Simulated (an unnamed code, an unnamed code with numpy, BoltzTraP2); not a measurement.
# Carriers in BN, part 3 of 3

How do electrons and holes move in BN? Find the band edges, their curvature and the transport coefficients against doping.

unnamed code; DFT LDA, scalar-relativistic, plane waves, PAW.

So far. Step 6 (Band mesh and path): On this path the gap is indirect, 3.95 eV, with the valence top between Γ and C and the conduction bottom at Y2. The least direct gap is 4.61 eV. Step 9 (Effective masses): The refined gap is 3.953 eV, 80 meV under the value on the ground-state mesh, which misses an extremum.

## (10) Boltzmann transport at constant relaxation time

The bands are interpolated by star functions and summed on a fine mesh. With rigid bands and one relaxation time τ, the Seebeck coefficient is free of τ and the conductivities scale with it.

This step: DFT LDA, scalar-relativistic, plane waves, PAW (unnamed code with numpy post-processing).

This step gave:

| Item | Value |
| --- | --- |
| hole density-of-states mass at 300 K | 6.28 m_e, all valleys |
| electron density-of-states mass at 300 K | 1.43 m_e, all valleys; rough where light |
| gap used | 3.953 eV |

Rigid bands, constant relaxation time; rows that the mesh does not resolve are left out. Transport, by row:

| T (K) | doping (cm^-3, + holes) | mu - E_VBM (eV) | S x (uV/K) | S y (uV/K) | S z (uV/K) | sigma/tau x (1/(Ω m s)) | sigma/tau y (1/(Ω m s)) | sigma/tau z (1/(Ω m s)) | kappa_e/tau x (W/(m K s)) | kappa_e/tau y (W/(m K s)) | kappa_e/tau z (W/(m K s)) | S² sigma/tau x (W/(m K² s)) | S² sigma/tau y (W/(m K² s)) | S² sigma/tau z (W/(m K² s)) | R_H, B along z (cm³/C) | Lorenz number (1e-8 V²/K²) | conductivity mass (m_e) | minority/majority carriers | mean S with tau ~ 1/DOS (uV/K) |
| --- | --- | --- | --- | --- | --- | --- | --- | --- | --- | --- | --- | --- | --- | --- | --- | --- | --- | --- | --- |
| 600 | -1.00e20 | 3.949 | -257.4 | -257.6 | -256.3 | 6.19e18 | 6.22e18 | 3.40e18 | 7.52e13 | 7.52e13 | 3.99e13 | 4.10e11 | 4.13e11 | 2.23e11 | -0.0211 | 2.01 | 0.535 | 5.60e-33 | -200.4 |
| 600 | -3.00e19 | 3.878 | -356.2 | -356.7 | -355.5 | 1.87e18 | 1.88e18 | 1.02e18 | 2.23e13 | 2.23e13 | 1.19e13 | 2.37e11 | 2.39e11 | 1.30e11 | -0.0718 | 1.97 | 0.531 | 7.30e-32 | -297.8 |
| 600 | -1.00e19 | 3.819 | -449.4 | -450 | -448.9 | 6.24e17 | 6.27e17 | 3.42e17 | 7.42e12 | 7.41e12 | 3.94e12 | 1.26e11 | 1.27e11 | 6.90e10 | -0.217 | 1.96 | 0.531 | 6.90e-31 | -390.5 |
| 600 | -3.00e18 | 3.756 | -552.7 | -553.2 | -552.1 | 1.88e17 | 1.88e17 | 1.03e17 | 2.22e12 | 2.22e12 | 1.18e12 | 5.73e10 | 5.76e10 | 3.13e10 | -0.725 | 1.96 | 0.53 | 7.70e-30 | -493.5 |
| 600 | -1.00e18 | 3.699 | -647.2 | -647.8 | -646.7 | 6.25e16 | 6.27e16 | 3.43e16 | 7.41e11 | 7.40e11 | 3.93e11 | 2.62e10 | 2.63e10 | 1.43e10 | -2.18 | 1.96 | 0.53 | 7.00e-29 | -588 |
| 600 | -1.00e17 | 3.58 | -845.5 | -846.1 | -845 | 6.25e15 | 6.27e15 | 3.43e15 | 7.41e10 | 7.39e10 | 3.93e10 | 4.47e9 | 4.49e9 | 2.45e9 | -21.8 | 1.96 | 0.53 | 7.00e-27 | -786.3 |
| 600 | 1.00e17 | 0.4663 | 950 | 949.8 | 955 | 4.39e15 | 4.41e15 | 8.57e14 | 3.86e10 | 3.87e10 | 7.99e9 | 3.96e9 | 3.98e9 | 7.82e8 | 57.9 | 1.47 | 0.875 | 7.00e-27 | 942.1 |
| 600 | 1.00e18 | 0.3472 | 751.6 | 751.4 | 756.6 | 4.39e16 | 4.41e16 | 8.57e15 | 3.86e11 | 3.87e11 | 7.99e10 | 2.48e10 | 2.49e10 | 4.91e9 | 5.79 | 1.47 | 0.875 | 7.00e-29 | 743.7 |
| 600 | 3.00e18 | 0.2903 | 656.9 | 656.7 | 661.9 | 1.32e17 | 1.32e17 | 2.57e16 | 1.16e12 | 1.16e12 | 2.40e11 | 5.69e10 | 5.70e10 | 1.13e10 | 1.93 | 1.47 | 0.876 | 7.80e-30 | 649.1 |
| 600 | 1.00e19 | 0.2279 | 553.1 | 553 | 558.2 | 4.39e17 | 4.40e17 | 8.57e16 | 3.86e12 | 3.87e12 | 8.00e11 | 1.34e11 | 1.35e11 | 2.67e10 | 0.579 | 1.47 | 0.876 | 7.00e-31 | 545.3 |
| 600 | 3.00e19 | 0.1704 | 458.5 | 458.3 | 463.6 | 1.32e18 | 1.32e18 | 2.57e17 | 1.16e13 | 1.16e13 | 2.41e12 | 2.77e11 | 2.78e11 | 5.53e10 | 0.193 | 1.48 | 0.876 | 7.70e-32 | 450.6 |
| 600 | 1.00e20 | 0.1061 | 354.8 | 354.7 | 359.9 | 4.38e18 | 4.40e18 | 8.57e17 | 3.91e13 | 3.92e13 | 8.11e12 | 5.52e11 | 5.53e11 | 1.11e11 | 0.0577 | 1.49 | 0.877 | 6.60e-33 | 346.9 |
| 600 | 3.00e20 | 0.0431 | 260.5 | 260.3 | 265.8 | 1.31e19 | 1.31e19 | 2.57e18 | 1.20e14 | 1.21e14 | 2.50e13 | 8.89e11 | 8.91e11 | 1.82e11 | 0.0192 | 1.54 | 0.88 | 6.50e-34 | 252.4 |
| 600 | 1.00e21 | -0.0423 | 159 | 158.9 | 164.9 | 4.31e19 | 4.32e19 | 8.55e18 | 4.34e14 | 4.35e14 | 9.09e13 | 1.09e12 | 1.09e12 | 2.32e11 | 0.00564 | 1.69 | 0.892 | 3.80e-35 | 150.2 |
| 900 | -1.00e21 | 4.13 | -147.3 | -147.1 | -138 | 5.69e19 | 5.71e19 | 3.01e19 | 1.12e15 | 1.13e15 | 5.29e14 | 1.23e12 | 1.23e12 | 5.72e11 | -0.00159 | 2.14 | 0.587 | 9.60e-24 | -85.1 |
| 900 | -3.00e20 | 3.986 | -229.7 | -229.5 | -223.3 | 1.77e19 | 1.78e19 | 9.53e18 | 3.33e14 | 3.34e14 | 1.62e14 | 9.33e11 | 9.36e11 | 4.75e11 | -0.00605 | 2.05 | 0.564 | 2.00e-22 | -164.7 |
| 900 | -1.00e20 | 3.884 | -316.9 | -316.9 | -311.4 | 5.97e18 | 6.00e18 | 3.23e18 | 1.10e14 | 1.10e14 | 5.41e13 | 5.99e11 | 6.02e11 | 3.13e11 | -0.019 | 2.01 | 0.556 | 2.30e-21 | -250.5 |
| 900 | -3.00e19 | 3.785 | -417.9 | -417.9 | -412.7 | 1.80e18 | 1.81e18 | 9.75e17 | 3.30e13 | 3.30e13 | 1.62e13 | 3.14e11 | 3.16e11 | 1.66e11 | -0.0644 | 1.99 | 0.554 | 2.70e-20 | -350.9 |
| 900 | -1.00e19 | 3.698 | -511.7 | -511.8 | -506.7 | 6.00e17 | 6.03e17 | 3.25e17 | 1.10e13 | 1.10e13 | 5.40e12 | 1.57e11 | 1.58e11 | 8.35e10 | -0.194 | 1.99 | 0.553 | 2.50e-19 | -444.6 |
| 900 | -3.00e18 | 3.604 | -615.2 | -615.2 | -610.2 | 1.80e17 | 1.81e17 | 9.77e16 | 3.29e12 | 3.29e12 | 1.62e12 | 6.82e10 | 6.85e10 | 3.64e10 | -0.648 | 1.99 | 0.553 | 2.80e-18 | -548 |
| 900 | -1.00e18 | 3.518 | -709.8 | -709.8 | -704.8 | 6.01e16 | 6.04e16 | 3.26e16 | 1.10e12 | 1.10e12 | 5.40e11 | 3.03e10 | 3.04e10 | 1.62e10 | -1.94 | 1.99 | 0.552 | 2.50e-17 | -642.5 |
| 900 | -1.00e17 | 3.34 | -908.2 | -908.2 | -903.2 | 6.01e15 | 6.04e15 | 3.26e15 | 1.10e11 | 1.10e11 | 5.40e10 | 4.96e9 | 4.98e9 | 2.66e9 | -19.5 | 1.99 | 0.552 | 2.50e-15 | -840.9 |
| 900 | 1.00e17 | 0.7333 | 986.7 | 986.6 | 995.2 | 4.25e15 | 4.26e15 | 8.55e14 | 5.62e10 | 5.64e10 | 1.25e10 | 4.14e9 | 4.15e9 | 8.47e8 | 55.7 | 1.48 | 0.902 | 2.50e-15 | 974.8 |
| 900 | 1.00e18 | 0.5547 | 788.3 | 788.2 | 796.7 | 4.25e16 | 4.26e16 | 8.55e15 | 5.62e11 | 5.64e11 | 1.25e11 | 2.64e10 | 2.65e10 | 5.43e9 | 5.57 | 1.48 | 0.902 | 2.50e-17 | 776.3 |
| 900 | 3.00e18 | 0.4695 | 693.7 | 693.5 | 702.1 | 1.28e17 | 1.28e17 | 2.56e16 | 1.69e12 | 1.69e12 | 3.77e11 | 6.14e10 | 6.15e10 | 1.26e10 | 1.86 | 1.48 | 0.902 | 2.80e-18 | 681.7 |
| 900 | 1.00e19 | 0.3759 | 589.9 | 589.8 | 598.3 | 4.25e17 | 4.26e17 | 8.55e16 | 5.62e12 | 5.64e12 | 1.26e12 | 1.48e11 | 1.48e11 | 3.06e10 | 0.557 | 1.48 | 0.902 | 2.50e-19 | 577.9 |
| 900 | 3.00e19 | 0.2901 | 495.3 | 495.1 | 503.7 | 1.28e18 | 1.28e18 | 2.56e17 | 1.69e13 | 1.70e13 | 3.77e12 | 3.13e11 | 3.13e11 | 6.51e10 | 0.186 | 1.49 | 0.902 | 2.80e-20 | 483.2 |
| 900 | 1.00e20 | 0.1947 | 391.6 | 391.5 | 400.1 | 4.25e18 | 4.26e18 | 8.55e17 | 5.67e13 | 5.68e13 | 1.27e13 | 6.51e11 | 6.52e11 | 1.37e11 | 0.0556 | 1.5 | 0.904 | 2.40e-21 | 379.5 |
| 900 | 3.00e20 | 0.1036 | 297.2 | 297.1 | 305.9 | 1.27e19 | 1.27e19 | 2.56e18 | 1.73e14 | 1.73e14 | 3.87e13 | 1.12e12 | 1.12e12 | 2.40e11 | 0.0184 | 1.53 | 0.907 | 2.50e-22 | 284.8 |
| 900 | 1.00e21 | -0.0112 | 195 | 194.9 | 204.4 | 4.17e19 | 4.18e19 | 8.53e18 | 6.06e14 | 6.08e14 | 1.37e14 | 1.59e12 | 1.59e12 | 3.57e11 | 0.00542 | 1.63 | 0.919 | 1.70e-23 | 181.5 |

Mean of the diagonal. Table of Seebeck coefficient by p-type doping:

| p-type doping (cm^-3) | 600 K (μV/K) | 900 K (μV/K) |
| --- | --- | --- |
| 1.0e17 | 952 | 990 |
| 1.0e18 | 753 | 791 |
| 3.0e18 | 658 | 696 |
| 1.0e19 | 555 | 593 |
| 3.0e19 | 460 | 498 |
| 1.0e20 | 356 | 394 |
| 3.0e20 | 262 | 300 |
| 1.0e21 | 161 | 198 |

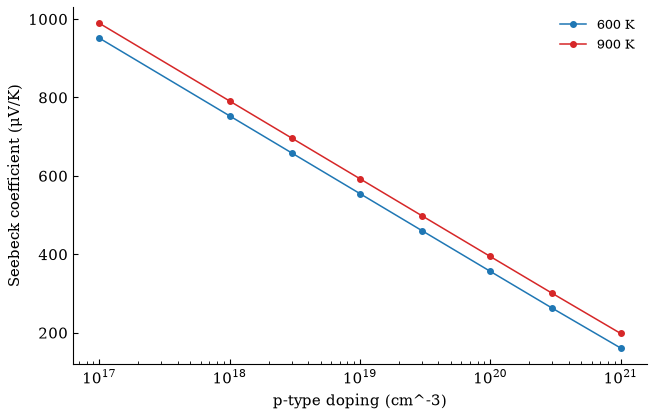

Seebeck coefficient, plotted against p-type doping.

The density of states has structure finer than the step of the table below, so its rows give means over 0.25 eV, whole bins alone (the curve runs from -1.5 to 5.42 eV). Peaks (eV: height): -1.380: 0.808, -0.740: 0.644, 5.180: 0.79.

Density of states against energy, zero at the valence-band maximum; means over each step:

| energy (eV) | density of states (states/eV/cell) |
| --- | --- |
| -1.25 | 0.599 |
| -1.00 | 0.586 |
| -0.75 | 0.617 |
| -0.50 | 0.477 |
| -0.25 | 0.338 |
| 0.00 | 0.142 |
| 0.25 | 0 |
| 0.50 | 0 |
| 0.75 | 0 |
| 1.00 | 0 |
| 1.25 | 0 |
| 1.50 | 0 |
| 1.75 | 0 |
| 2.00 | 0 |
| 2.25 | 0 |
| 2.50 | 0 |
| 2.75 | 0 |
| 3.00 | 0 |
| 3.25 | 0 |
| 3.50 | 0 |
| 3.75 | 0 |
| 4.00 | 0.0459 |
| 4.25 | 0.182 |
| 4.50 | 0.439 |
| 4.75 | 0.578 |
| 5.00 | 0.602 |
| 5.25 | 0.617 |

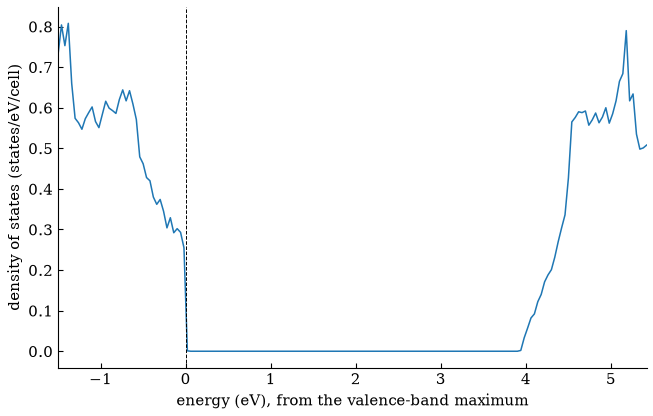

Density of states against energy.

Settings: bands on 10×10×10 points, 1545 star functions (5 a point), sums on 63×60×42; no shift of the gap.

The thermal density-of-states mass of electrons, 1.4 mₑ, differs from 0.81 mₑ from the curvature and the valley count: further valleys within a few kT add their states.

## (11) BoltzTraP2

A public code on the same bands checks the own sums.

This step: DFT LDA, scalar-relativistic, plane waves, PAW; rigid bands, constant relaxation time (BoltzTraP2 26.3.1).

Command:

```console
> btp2 -vv -n 2 interpolate -m 5 -e -0.14 -E 0.14 boltztrap.boltztrap
> btp2 -vv -n 2 integrate interpolation.bt2 250:800:250
```

Numbers of over 12 decimals in the logs are rounded to 6 here.

The log of the run:

```text
[... loader messages cut ...]
INFO    │ successfully loaded a VASP calculation
INFO    │ Fermi energy: 0.254253
INFO    │ Number of independent second-order linear response tensors: 4
INFO    │ Nvalence (before BANDANA) = 8.0
INFO    │ BANDANA output
INFO    │ 2 -0.071112 0.132475 True
INFO    │ 3 0.052916 0.181482 True
INFO    │ 4 0.327022 0.561935 True
INFO    │ Nvalence (after BANDANA chops off low and high lying bands) = 4.0
INFO    │ there are 282 irreducible k points in the input
INFO    │ 1410 irreducible k points have been requested
INFO    │ 4 unique rotations
INFO    │ 5640 total k points in the sphere
INFO    │ 1460 irreducible k points have been generated
INFO    │ the interpolation took 0.118 s
INFO    │ about to save the results to <dir>
INFO    │ saving the results took 0.018 s
INFO    │ successfully loaded a BT2 calculation
INFO    │ Fermi energy: 0.254253
INFO    │ sucessfully loaded interpolation.bt2
INFO    │ rebuilding the bands took 0.0844 s
INFO    │ computing the DOS took 0.0225 s
INFO    │ smoothing the DOS took 0.000737 s
INFO    │ Temperatures: [250. 500. 750.]
INFO    │ Fermi level from DFT: 0.254253
INFO    │ Refined Fermi level: 0.254746
INFO    │ Intrinsic chemical potential for each T: [0.25474648 0.25474648 0.25474648]
INFO    │ Chemical potentials: [-0.05731171 -0.05691595 -0.05652019 ...  0.53830981  0.53870557
INFO    │   0.53910134]
INFO    │ computing the FD moments took 0.618 s
INFO    │ trace output file: interpolation.trace
INFO    │ conductivity/seebeck output file: interpolation.condtens
INFO    │ Hall coefficient output file: interpolation.halltens
INFO    │ JSON output file: interpolation.btj
```

The job ended after 4.2 s (2 threads of Arm Neoverse V2, shared host; peak memory 0.49 GiB).

Resolved: 1.6 or more steps of the interpolation mesh to the thermal or Fermi wavevector, and some 400 points in the thermal shell; interpolated between the rows of .condtens and .halltens to the stated doping. Transport, by row:

| T (K) | doping (cm^-3, + holes) | mu - E_VBM (eV) | S x (uV/K) | S y (uV/K) | S z (uV/K) | sigma/tau x (1/(Ω m s)) | sigma/tau y (1/(Ω m s)) | sigma/tau z (1/(Ω m s)) | kappa_e/tau x (W/(m K s)) | kappa_e/tau y (W/(m K s)) | kappa_e/tau z (W/(m K s)) | R_H xyz, B along z (cm³/C) | resolved by the mesh |
| --- | --- | --- | --- | --- | --- | --- | --- | --- | --- | --- | --- | --- | --- |
| 250 | -1.00e21 | 4.172 | -37.9 | -40.6 | -74.5 | 6.34e19 | 6.35e19 | 3.49e19 | 3.42e14 | 3.65e14 | 1.71e14 | -0.0017 | no |
| 250 | -3.00e20 | 4.055 | -83.4 | -79.6 | -46.2 | 1.82e19 | 1.92e19 | 1.23e19 | 1.07e14 | 1.02e14 | 4.97e13 | -0.00728 | no |
| 250 | -1.00e20 | 3.998 | -140.7 | -139.2 | -182 | 6.36e18 | 6.34e18 | 3.79e18 | 3.59e13 | 3.96e13 | 1.18e13 | -0.0236 | no |
| 250 | -3.00e19 | 3.957 | -235.2 | -215.4 | -302.4 | 1.95e18 | 2.14e18 | 8.47e17 | 8.62e12 | 1.05e13 | 3.37e12 | -0.0764 | no |
| 250 | -1.00e19 | 3.929 | -333.6 | -307.6 | -397.2 | 6.41e17 | 7.37e17 | 2.63e17 | 2.57e12 | 3.27e12 | 1.15e12 | -0.231 | no |
| 250 | -1.00e18 | 3.878 | -534.4 | -505.5 | -594.6 | 6.36e16 | 7.48e16 | 2.57e16 | 2.44e11 | 3.16e11 | 1.16e11 | -2.32 | no |
| 250 | 1.00e18 | 0.1254 | 672 | 675.5 | 676.7 | 4.61e16 | 4.55e16 | 8.57e15 | 1.64e11 | 1.64e11 | 3.12e10 | 6.1 | no |
| 250 | 1.00e19 | 0.0755 | 473.6 | 477 | 478.2 | 4.61e17 | 4.56e17 | 8.58e16 | 1.65e12 | 1.65e12 | 3.15e11 | 0.609 | no |
| 250 | 3.00e19 | 0.0511 | 379 | 382 | 383.4 | 1.38e18 | 1.37e18 | 2.58e17 | 4.98e12 | 5.01e12 | 9.52e11 | 0.202 | no |
| 250 | 1.00e20 | 0.0229 | 275.2 | 277.5 | 279.1 | 4.61e18 | 4.57e18 | 8.62e17 | 1.70e13 | 1.73e13 | 3.27e12 | 0.06 | no |
| 250 | 3.00e20 | -0.0078 | 180.1 | 183 | 183.8 | 1.38e19 | 1.37e19 | 2.59e18 | 5.45e13 | 5.62e13 | 1.06e13 | 0.0197 | no |
| 250 | 1.00e21 | -0.0614 | 86.2 | 88.8 | 91.1 | 4.35e19 | 4.46e19 | 8.45e18 | 2.22e14 | 2.16e14 | 4.28e13 | 0.00583 | no |
| 500 | -1.00e21 | 4.161 | -85 | -84.8 | -94.9 | 5.91e19 | 5.98e19 | 3.25e19 | 6.78e14 | 6.66e14 | 3.22e14 | -0.00171 | no |
| 500 | -3.00e20 | 4.038 | -156.1 | -154.4 | -141.4 | 1.82e19 | 1.84e19 | 1.02e19 | 1.93e14 | 1.97e14 | 1.14e14 | -0.00681 | no |
| 500 | -1.00e20 | 3.966 | -232.8 | -229.9 | -230.2 | 6.19e18 | 6.32e18 | 3.54e18 | 6.42e13 | 6.65e13 | 3.13e13 | -0.0216 | no |
| 500 | -3.00e19 | 3.905 | -329.9 | -324.2 | -337 | 1.87e18 | 1.94e18 | 1.03e18 | 1.89e13 | 2.01e13 | 8.55e12 | -0.0734 | no |
| 500 | -1.00e19 | 3.855 | -422.9 | -416 | -432.8 | 6.24e17 | 6.51e17 | 3.39e17 | 6.22e12 | 6.68e12 | 2.77e12 | -0.221 | no |
| 500 | -1.00e18 | 3.754 | -620.6 | -613 | -631.7 | 6.25e16 | 6.54e16 | 3.37e16 | 6.17e11 | 6.66e11 | 2.73e11 | -2.22 | no |
| 500 | 1.00e18 | 0.2816 | 733.7 | 734.5 | 738.3 | 4.44e16 | 4.45e16 | 8.55e15 | 3.29e11 | 3.24e11 | 6.58e10 | 5.84 | no |
| 500 | 1.00e19 | 0.1821 | 535.4 | 536.1 | 540 | 4.44e17 | 4.45e17 | 8.55e16 | 3.31e12 | 3.26e12 | 6.63e11 | 0.584 | no |
| 500 | 3.00e19 | 0.1341 | 440.7 | 441.5 | 445.4 | 1.33e18 | 1.34e18 | 2.57e17 | 9.96e12 | 9.82e12 | 2.00e12 | 0.195 | no |
| 500 | 1.00e20 | 0.0801 | 337.2 | 337.8 | 341.8 | 4.43e18 | 4.44e18 | 8.55e17 | 3.36e13 | 3.31e13 | 6.75e12 | 0.0582 | no |
| 500 | 3.00e20 | 0.0263 | 243.2 | 243.5 | 247.8 | 1.32e19 | 1.33e19 | 2.56e18 | 1.04e14 | 1.03e14 | 2.10e13 | 0.0193 | no |
| 500 | 1.00e21 | -0.0497 | 144.3 | 142.7 | 148.5 | 4.32e19 | 4.35e19 | 8.52e18 | 3.78e14 | 3.76e14 | 7.72e13 | 0.0057 | no |
| 750 | -1.00e21 | 4.144 | -126.2 | -125.4 | -122.1 | 5.77e19 | 5.80e19 | 3.10e19 | 9.63e14 | 9.67e14 | 4.61e14 | -0.00166 | no |
| 750 | -3.00e20 | 4.009 | -205.3 | -204 | -198.6 | 1.79e19 | 1.81e19 | 9.77e18 | 2.80e14 | 2.84e14 | 1.49e14 | -0.00632 | no |
| 750 | -1.00e20 | 3.919 | -290.4 | -288.2 | -285.1 | 6.04e18 | 6.13e18 | 3.33e18 | 9.26e13 | 9.47e13 | 4.77e13 | -0.0199 | no |
| 750 | -3.00e19 | 3.834 | -390.5 | -387.4 | -387.3 | 1.82e18 | 1.86e18 | 1.00e18 | 2.77e13 | 2.85e13 | 1.39e13 | -0.0675 | no |
| 750 | -1.00e19 | 3.761 | -484.1 | -480.7 | -481.6 | 6.08e17 | 6.20e17 | 3.34e17 | 9.20e12 | 9.50e12 | 4.59e12 | -0.203 | no |
| 750 | -1.00e18 | 3.611 | -681.9 | -678.4 | -679.9 | 6.08e16 | 6.21e16 | 3.33e16 | 9.14e11 | 9.46e11 | 4.56e11 | -2.04 | no |
| 750 | 1.00e18 | 0.45 | 770.9 | 770.9 | 777.7 | 4.32e16 | 4.33e16 | 8.53e15 | 4.73e11 | 4.74e11 | 1.01e11 | 5.67 | no |
| 750 | 1.00e19 | 0.3009 | 572.6 | 572.6 | 579.5 | 4.32e17 | 4.33e17 | 8.54e16 | 4.76e12 | 4.77e12 | 1.02e12 | 0.567 | no |
| 750 | 3.00e19 | 0.2293 | 478 | 477.9 | 484.9 | 1.30e18 | 1.30e18 | 2.56e17 | 1.43e13 | 1.44e13 | 3.07e12 | 0.189 | no |
| 750 | 1.00e20 | 0.1494 | 374.3 | 374.3 | 381.3 | 4.31e18 | 4.32e18 | 8.53e17 | 4.81e13 | 4.82e13 | 1.03e13 | 0.0565 | no |
| 750 | 3.00e20 | 0.0723 | 280.1 | 279.9 | 287.2 | 1.29e19 | 1.29e19 | 2.56e18 | 1.47e14 | 1.48e14 | 3.17e13 | 0.0188 | no |
| 750 | 1.00e21 | -0.0278 | 178.5 | 178.1 | 186.2 | 4.24e19 | 4.24e19 | 8.52e18 | 5.18e14 | 5.24e14 | 1.13e14 | 0.00552 | no |

## (12) Results

| Property | Result |
| --- | --- |
| gap | 3.953 eV, indirect |
| valence-band maximum | k = (0.31, -0.61, 0) |
| conduction-band minimum | Y2 |
| electron masses (mₑ) | 0.228, 0.983, 2.34 |
| hole masses (mₑ) | 0.596, 0.615, 28.1 |
| hole valleys | 4 |

**Reading.** BN has an indirect gap of 3.95 eV at this level, from k = (0.31, -0.61, 0) to Y2, with conductivity masses of 0.52 mₑ (from the curvature) for electrons and 0.90 mₑ for holes. The conduction valley is strongly anisotropic: its heaviest mass is 10 times its lightest. A second conduction valley lies only 0.003 eV higher, about kT at 300 K or less and within the error of the functional, so it shares the electrons and the place of the minimum is not settled. Semilocal functionals usually give gaps that are too small, and light masses that are too light along with them. A valley off the symmetry points is so flat that its masses mean little at room temperature. Heavy hole masses rest on level differences of a few meV, which the changing plane-wave count disturbs at this cutoff; they can be off by a quarter. The relaxation ended in space group Cm.

[Launcher and loader lines and one remark on files are left out of these logs.]

[Logs are printed without paths, hosts, clocks, repeated set-up lines and the standing remarks that a program may print on its own settings, such as how far it seeks lower states.]

[Hosts, paths, dates, database ids (printed as entryN), source tags and the programs' standing remarks are cut or masked in the printed files.]
